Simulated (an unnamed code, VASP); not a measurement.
## Cross-check of CdF2 between VASP and the unnamed code

Aim: how closely do two programs agree when they are given the same cell, functional and k mesh?

Main program and level: unnamed code; plane waves, with VASP 6.6.1 beside it; single point at PBEsol.

## Step 1: Starting point

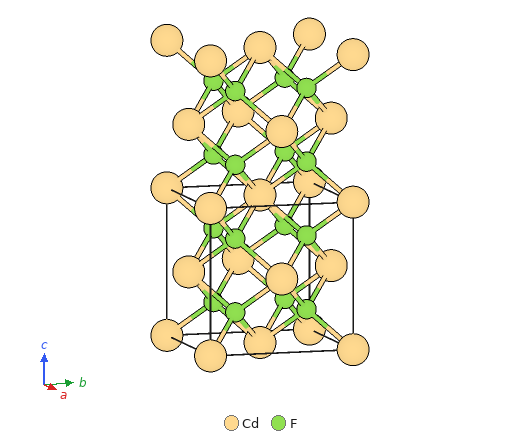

The cell as given, slightly off an axis (cadmium orange, fluorine green). 1×1×2 cells are drawn. This picture shows the conventional cell, with its axes. Some periodic images of atoms are drawn too.

Coordinates:

```cif
data_structure
_symmetry_space_group_name_H-M 'Fm-3m'
_symmetry_Int_Tables_number 225
_cell_length_a 5.3880
_cell_length_b 5.3880
_cell_length_c 5.3880
_cell_angle_alpha 90.000
_cell_angle_beta 90.000
_cell_angle_gamma 90.000
_cell_volume 156.42
loop_
_atom_site_label
_atom_site_type_symbol
_atom_site_symmetry_multiplicity
_atom_site_Wyckoff_symbol
_atom_site_fract_x
_atom_site_fract_y
_atom_site_fract_z
_atom_site_occupancy
Cd1 Cd 4 a 0.00000 0.00000 0.00000 1
F1 F 8 c 0.25000 0.25000 0.75000 1
```

## Step 2: VASP: single point, PBEsol

With cell and atoms fixed, the geometry can't cause a difference; cores, projectors, grids and the points listed under the comparison can.

Lines of VASP's logs that name or quote its potential files are left out.

Input file INCAR:

```
SYSTEM = CdF2
PREC = Accurate
ENCUT = 520
EDIFF = 1E-05
NELM = 100
ISMEAR = 0
SIGMA = 0.05
LREAL = .FALSE.
ALGO = Normal
GGA = PS
NBANDS = 19
LORBIT = 11
LWAVE = .FALSE.
LCHARG = .FALSE.
KPAR = 4
```

Input file POSCAR:

```
CdF2
1.0
    0.0000000000      2.6940000000      2.6940000000
    2.6940000000      0.0000000000      2.6940000000
    2.6940000000      2.6940000000      0.0000000000
Cd F
1 2
Direct
    0.0000000000      0.0000000000      0.0000000000
    0.7500000000      0.7500000000      0.7500000000
    0.2500000000      0.2500000000      0.2500000000
```

Input file KPOINTS:

```
Automatic mesh
0
Gamma
8 8 8
0 0 0
```

The projector-augmented-wave data sets are Cd and F (PBE family, release 64).

Started as:

```sh
mpirun -np 4 vasp_std
```

Numbers of over 12 decimals in the logs are rounded to 6 here.

The log of the run:

```text
[banner, memory and clock lines left out]
running    4 mpi-ranks, on    1 nodes
 distrk:  each k-point on    1 cores,    4 groups
 distr:  one band on    1 cores,    1 groups

 POSCAR found type information on POSCAR CdF
 POSCAR found :  2 types and       3 ions
|                                                                             |
|               ----> ADVICE to this user running VASP <----                  |
|                                                                             |
|     You enforced a specific xc type in the INCAR file but a different       |
|     [... a line on the potential file left out ...]
|     I HOPE YOU KNOW WHAT YOU ARE DOING!                                     |
|                                                                             |

 LDA part: xc-table for (Slater+PW92), standard interpolation
 POSCAR, INCAR and KPOINTS ok, starting setup
 FFT: planning ... GRIDC
 FFT: planning ... GRID_SOFT
 FFT: planning ... GRID
 WAVECAR not read
 entering main loop
       N       E                     dE             d eps       ncg     rms          rms(c)
DAV:   1     0.203581405807E+03    0.20358E+03   -0.15600E+04  1142   0.139E+03
DAV:   2    -0.361733342210E+01   -0.20720E+03   -0.19981E+03  1176   0.359E+02
DAV:   3    -0.129766897251E+02   -0.93594E+01   -0.93293E+01  1231   0.837E+01
DAV:   4    -0.130223768329E+02   -0.45687E-01   -0.45683E-01  1180   0.599E+00
DAV:   5    -0.130225293053E+02   -0.15247E-03   -0.15247E-03  1216   0.326E-01    0.948E+00
DAV:   6    -0.115852594901E+02    0.14373E+01   -0.35392E+00  1396   0.371E+01    0.724E+00
DAV:   7    -0.116135140730E+02   -0.28255E-01   -0.74166E-01  1114   0.801E+00    0.426E+00
DAV:   8    -0.116023736679E+02    0.11140E-01   -0.15221E-01  1114   0.369E+00    0.716E-01
DAV:   9    -0.115923984790E+02    0.99752E-02   -0.35418E-02  1345   0.235E+00    0.999E-02
DAV:  10    -0.115929093138E+02   -0.51083E-03   -0.35440E-03  1132   0.604E-01    0.104E-01
DAV:  11    -0.115930094401E+02   -0.10013E-03   -0.12480E-04  1171   0.130E-01    0.469E-02
DAV:  12    -0.115930356099E+02   -0.26170E-04   -0.10034E-04  1114   0.864E-02    0.185E-02
DAV:  13    -0.115930391273E+02   -0.35174E-05   -0.96282E-06   918   0.322E-02
   1 F= -.11593039E+02 E0= -.11593039E+02  d E =-.268469E-15
```

From OUTCAR (step 2):

```text
ion  position               nearest neighbor table
   1  0.000  0.000  0.000-   2 2.33   2 2.33   2 2.33   2 2.33   3 2.33   3 2.33   3 2.33   3 2.33

  LATTYP: Found a face centered cubic cell.
 ALAT       =     5.3880000000

 Subroutine GETGRP returns: Found 48 space group operations
 (whereof 48 operations were pure point group operations)

The static configuration has the point symmetry O_h .

 Found     29 irreducible k-points:

   k-points           NKPTS =     29   k-points in BZ     NKDIM =     29   number of bands    NBANDS=     19

   dimension x,y,z NGX =    28 NGY =   28 NGZ =   28
   dimension x,y,z NGXF=    56 NGYF=   56 NGZF=   56

   ENCUT  =  520.0 eV  38.22 Ry    6.18 a.u.   7.08  7.08  7.08*2*pi/ulx,y,z

   NELECT =      26.0000    total number of electrons

 k-points in reciprocal lattice and weights: Automatic mesh
   0.00000000  0.00000000  0.00000000       0.002
   0.12500000  0.00000000  0.00000000       0.016
   0.25000000  0.00000000  0.00000000       0.016
   0.37500000  0.00000000  0.00000000       0.016
   0.50000000  0.00000000  0.00000000       0.008
   0.12500000  0.12500000  0.00000000       0.012
   0.25000000  0.12500000  0.00000000       0.047
   0.37500000  0.12500000  0.00000000       0.047
   0.50000000  0.12500000  0.00000000       0.047
[...]
-0.37500000  0.50000000  0.12500000       0.023
  -0.25000000  0.50000000  0.25000000       0.012

 average (electrostatic) potential at core
       1 -38.9168       2 -77.8650       3 -77.8650

 E-fermi :  -1.1800

 k-point     1 :       0.0000    0.0000    0.0000
  band No.  band energies     occupation
    ...
      9      -2.4368      2.00000
     10      -2.4368      2.00000
     11      -1.9340      2.00000
     12      -1.9340      2.00000
     13      -1.9340      2.00000
     14       1.4595      0.00000
     15      11.0566      0.00000
     16      11.0566      0.00000
     17      11.0566      0.00000
     18      15.9413      0.00000
    ...

 k-point     2 :       0.1250    0.0000    0.0000
  band No.  band energies     occupation
    ...
      9      -2.5421      2.00000
     10      -2.5421      2.00000
     11      -2.0479      2.00000
     12      -1.9245      2.00000
     13      -1.9245      2.00000
     14       2.0540      0.00000
     15      10.3424      0.00000
     16      11.2883      0.00000
     17      11.2883      0.00000
     18      16.9579      0.00000
    ...

 k-point     3 :       0.2500    0.0000    0.0000
  band No.  band energies     occupation
    ...
      9      -2.8291      2.00000
     10      -2.8291      2.00000
     11      -2.5825      2.00000
     12      -1.8906      2.00000
     13      -1.8906      2.00000
     14       3.3730      0.00000
     15       9.1742      0.00000
     16      11.8867      0.00000
     17      11.8867      0.00000
     18      17.1775      0.00000
    ...

  Total        0.1338282      0.1338282      0.1338282      0.0000000      0.0000000     -0.0000000
  in kB        5.4832173      5.4832173      5.4832173      0.0000000      0.0000000     -0.0000000
  external PRESSURE =       5.4832173 kB  Pullay stress =       0.0000000 kB

  energy-cutoff  :      520.00
  volume of cell :       39.10
      direct lattice vectors                 reciprocal lattice vectors
     0.000000000  2.694000000  2.694000000    -0.185597624  0.185597624  0.185597624
     2.694000000  0.000000000  2.694000000     0.185597624 -0.185597624  0.185597624
     2.694000000  2.694000000  0.000000000     0.185597624  0.185597624 -0.185597624

 POSITION                                       TOTAL-FORCE (eV/Angst)
 -----------------------------------------------------------------------------------
      0.00000      0.00000      0.00000         0.000000     -0.000000     -0.000000
      4.04100      4.04100      4.04100        -0.000000      0.000000     -0.000000
      1.34700      1.34700      1.34700         0.000000     -0.000000      0.000000
 -----------------------------------------------------------------------------------
    total drift:                                0.000000      0.000000      0.000000

  FREE ENERGIE OF THE ION-ELECTRON SYSTEM (eV)
  ---------------------------------------------------
  free  energy   TOTEN  =       -11.5930391273 eV

  energy  without entropy=      -11.5930391273  energy(sigma->0) =      -11.59303913

 total charge
# of ion       s       p       d       tot
------------------------------------------
    1        0.236   0.201   9.685  10.122
    2        1.737   4.324   0.000   6.061
    3        1.737   4.324   0.000   6.061
--------------------------------------------------
tot          3.711   8.848   9.685  22.244

[... 3 further parts left out ...]
```

The run ends at a pressure of 0.55 GPa.

## Step 3: unnamed code: single point, PBEsol

The unnamed code runs on its default PAW (the set named soft_2) files.

The same cell, functional, mesh and smearing now go to the unnamed code, which takes its cutoff from its data sets.

Input file input.yaml:

```yaml
crystal:
  lattice:
    - [0.0, 2.694, 2.694]
    - [2.694, 0.0, 2.694]
    - [2.694, 2.694, 0.0]
  atoms:
    - { symbol: Cd, position: [0.0, 0.0, 0.0] }
    - { symbol: F, position: [0.75, 0.75, 0.75] }
    - { symbol: F, position: [0.25, 0.25, 0.25] }
hamiltonian:
  xc: pbesol
  pseudopotentials: { kind: paw }
kpoints:
  mp_grid: { grid: [8, 8, 8] }
scf:
  occupations: { method: gaussian, width: 0.05 }
  n_extra_bands: 4
output:
  forces: true
  stress: true
  eigenvalues: true
```

Started as:

```sh
dft run input.yaml --threads 2 --pin off --max-ram 4608MiB --backend cpu --events-out ev --progress --plain --runs-dir out
```

The log of the run:

```text
scf.n_extra_bands = 4 over 17 filled bands (N_el = 34.0): the run solves 21 bands
Engine: dft, aarch64-unknown-linux-gnu
Pseudopotentials: kind: paw
Pseudopotential: Cd, paw, valence charge 20, recommended cutoff 420 eV (normal), Cd.paw
Pseudopotential: F, paw, valence charge 7, recommended cutoff 420 eV (normal), F.paw
Functional definition: PBEsol
  exchange = pbesol_x
  correlation = pbesol_c
Crystal: 3 atoms, lattice volume = 39.104 Å³
Basis set: ecut = 420 eV, 749 PW (Γ), exchange–correlation on 54×54×54 points (8 copies of the dense FFT grid, shifted against one another)
Bands: 21, of which v1, the nominal top of the filled ones, is band 17 counted from 1 (16 counted from 0)
Symmetry: 48 space group operations
Space group: Fm-3m (ITA 225), of the structure as read, at distance tolerance 3.4e-5 Å
k-points: 29 of 512
Non-local potential: Cd, projectors of the file, l = 0: 3, l = 1: 2, l = 2: 2, l = 3: 1
Non-local potential: F, projectors of the file, l = 0: 2, l = 1: 2, l = 2: 1
PAW form: soft (Blöchl's): semilocal exchange-correlation on the pseudo side does not see the compensation charge
PAW frozen core: Cd, regenerated for the run's functional, and the local potential with it (the file was generated under x = pbe(κ = 0.804, μ = 0.219515), c = pbe(β = 0.066725))
PAW frozen core: F, regenerated for the run's functional, and the local potential with it (the file was generated under x = pbe(κ = 0.804, μ = 0.219515), c = pbe(β = 0.066725))
PAW one-centre angular grid: Cd, 590 points (default); XC on 64 Gauss nodes
PAW one-centre angular grid: F, 110 points (default); XC on 64 Gauss nodes
Initial density: superposition of atomic densities (neutral atoms: chi_scale 0, normalization atom), corrected by the library's trained network
Initial wavefunctions: pseudopotential atomic-orbital guess
Functional: x = pbesol(κ = 0.804, μ = 0.123457), c = pbesol(β = 0.046)
SCF iter   1: F=—  HF=-9785.883480 eV  |F-HF|=—  |Δ(HF+E_count)|=         —  Δρ=1.67e-2  dr2=7.02e-2  ethr=1.77e-3  ⟨swp⟩=5.6  Hψ=2440  notcnv=0
preconditioner: auto → none  [insulator: Δε(μ)=2.747 eV  Ē_g=16.300 eV  σ=0.050 eV  W_gap=1.00  n_scr=14 (ndim 8)  ℏωp=30.3 eV  f_vac=0.125  D(μ)=0.00/eV (n_scr^D=0)  ε∞_Penn≈4.5]
SCF iter   2: F=—  HF=-9785.867951 eV  |F-HF|=—  |Δ(HF+E_count)|=   1.55e-2  Δρ=8.21e-3  dr2=1.50e-2  ethr=2.06e-4  ⟨swp⟩=2.0  Hψ=1334  notcnv=0
SCF iter   3: F=—  HF=-9785.863445 eV  |F-HF|=—  |Δ(HF+E_count)|=   4.51e-3  Δρ=8.47e-4  dr2=1.51e-4  ethr=4.42e-5  ⟨swp⟩=2.0  Hψ=1080  notcnv=0
SCF iter   4: F=—  HF=-9785.863460 eV  |F-HF|=—  |Δ(HF+E_count)|=   1.52e-5  Δρ=3.91e-4  dr2=2.14e-5  ethr=4.45e-7  ⟨swp⟩=2.2  Hψ=840  notcnv=0
SCF iter   5: F=—  HF=-9785.863500 eV  |F-HF|=—  |Δ(HF+E_count)|=   3.93e-5  Δρ=1.32e-5  dr2=2.41e-8  ethr=6.29e-8  ⟨swp⟩=2.8  Hψ=1109  notcnv=0
SCF iter   6: F=-9785.863500 eV  HF=-9785.863500 eV  |F-HF|=4.32e-9  |Δ(HF+E_count)|=   7.91e-8  Δρ=2.96e-6  dr2=9.86e-10  ethr=7.08e-11  ⟨swp⟩=2.0  Hψ=2018  notcnv=0
SCF 1 converged in 6 iterations: F = -9785.863500 eV  dr2 = 9.86e-10
  greatest PAW one-centre occupation: 1.000 electrons in one spin orbital (limit 2), on the Cd atom at site 0 (counted from 0), in its partial waves of l = 1
SCF converged after 6 iterations
Free energy (F): -9785.863500 eV
Harris-Foulkes:  -9785.863500 eV  (|F-HF|=4.32e-9)
Internal energy: -9785.863500 eV  (E = F + TS)
E sigma→0 (E₀):  -9785.863500 eV
Fermi energy:    7.780064 eV
--- Per-component energies (eV) ---
  E_band       = -483.991362
  E_kinetic    = 916.741728
  E_local      = -4232.803132  (includes V_loc(G=0)·N_el)
  E_nonlocal   = 187.983079
  E_hartree    = 1871.247959
  E_xc         = -331.078738
  E_vxc        = -421.720967  (∫ρ·V_xc dr)
  E_paw        = -4404.528676  (= ΣΔE_a)
  E_vpaw       = -676.691791  (= ΣTr[D̂ρ^β])
  E_aug_tail   = 0.004067  (compensation charges beyond the density's cutoff)
  E_ewald      = -3793.856633
  E_core_change = 0.426845  (= ΣΔE_core)
  E_smearing   = -0.000000  (= −TS)
  E_closure    = -0.000000  (closes the sum)
  Σ components = -9785.863500   (vs F -9785.863500, Δ=0.00e0)
--- Forces (eV/Å), atoms counted from 1 ---
  atom   1  Cd    -0.00000000     0.00000000    -0.00000000
  atom   2  F      0.00000000     0.00000000     0.00000000
  atom   3  F      0.00000000     0.00000000    -0.00000000
  max |Σ_I F_I| component: 9.25e-18 eV/Å
--- Stress (GPa, compression-positive) ---
       -0.245339      -0.000000       0.000000
        0.000000      -0.245339      -0.000000
        0.000000      -0.000000      -0.245339
  P = ⅓ Tr σ = -0.2453 GPa (-2.453 kbar)
--- Band table (eV; the first three rows and the last of 29) ---
  k-point 0: bands = [... 13 lower, 5.3121, 5.8228, 5.8228, 5.8228, 9.2472, 18.8146, 18.8146, 18.8146]
  k-point 1: bands = [... 13 lower, 5.2085, 5.7068, 5.8308, 5.8308, 9.8379, 18.1011, 19.0473, 19.0473]
  k-point 2: bands = [... 13 lower, 4.9236, 5.1725, 5.8641, 5.8641, 11.1527, 16.9321, 19.6487, 19.6487]
  k-point 28: bands = [... 13 lower, 4.7592, 4.7592, 5.6934, 6.3114, 14.2821, 17.6017, 17.8396, 17.8396]
```

Wall time 1.4 s (2 threads of Arm Neoverse N1, shared host); peak memory 0.29 GiB; 2.4 s of CPU time.

The run ends at a pressure of -0.25 GPa.

## Step 4: Side by side

Known differences besides the PAW data sets themselves: the data sets hold 34 valence electrons in the unnamed code (default PAW (the set named soft_2) files) and 26 in VASP; the cutoff is 420 eV in the unnamed code and 520 eV in VASP; the unnamed code makes its cores anew for this functional, VASP keeps those of its PBE data sets; VASP leaves aspherical gradient terms in its spheres out (LASPH is not set), the unnamed code keeps them. Total energies have different zeros and are not compared.

Compared:

| quantity | unnamed code | VASP | difference |
| --- | --- | --- | --- |
| pressure (GPa) | -0.25 | 0.55 | -0.79 |
| gap on the k mesh (eV) | 2.936 | 2.903 | +0.032 |

The unnamed code's pressure holds a Pulay correction of 0.71 GPa; VASP's holds none.

## Step 5: Summary of results

```yaml
difference_in_gap_on_the_k_mesh_single_point_pbesol: 0.032 eV
difference_in_pressure_single_point_pbesol: -0.79 GPa
```

In words: The difference in pressure is -0.79 GPa (single point, PBEsol), within the 1 GPa picked in this series as the mark of a large difference. Differences of this kind measure data sets and numerical settings, not the functional's error against experiment.

[Lines on the potential files, build, host, timing and source positions are cut from VASP's logs without a mark.]

[Logs are printed without paths, hosts, clocks, repeated set-up lines and the standing remarks that a program may print on its own settings, such as how far it seeks lower states.]

[Hosts, paths, dates, database ids (printed as entryN), source tags and the programs' standing remarks are cut or masked in the printed files.]
